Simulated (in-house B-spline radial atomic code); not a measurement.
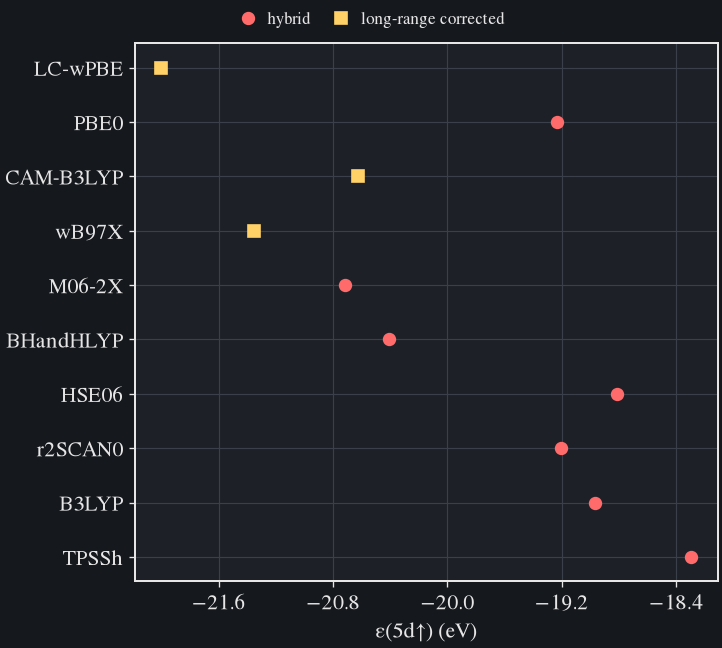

System: Hf²⁺ (Z = 72, 70 electrons), configuration [Xe] 4f14 5d2 (high spin). All runs are non-relativistic, spin-polarised and spherical, computed with an in-house B-spline radial code. The plot shows the eigenvalue (eV) of the 5d up orbital by 10 methods.

### Rank the methods.

The deepest is LC-wPBE (−22.0) and the shallowest TPSSh (−18.3), a spread of 3.71 eV. In order (eV): LC-wPBE (−22.0), wB97X (−21.4), M06-2X (−20.7), CAM-B3LYP (−20.6), BHandHLYP (−20.4), PBE0 (−19.2), r2SCAN0 (−19.2), B3LYP (−19.0), HSE06 (−18.8), TPSSh (−18.3).

Run times: 10 timed runs behind this took 0.68 to 3.8 s of wall time each (median 0.93 s), on one thread (processor not recorded).
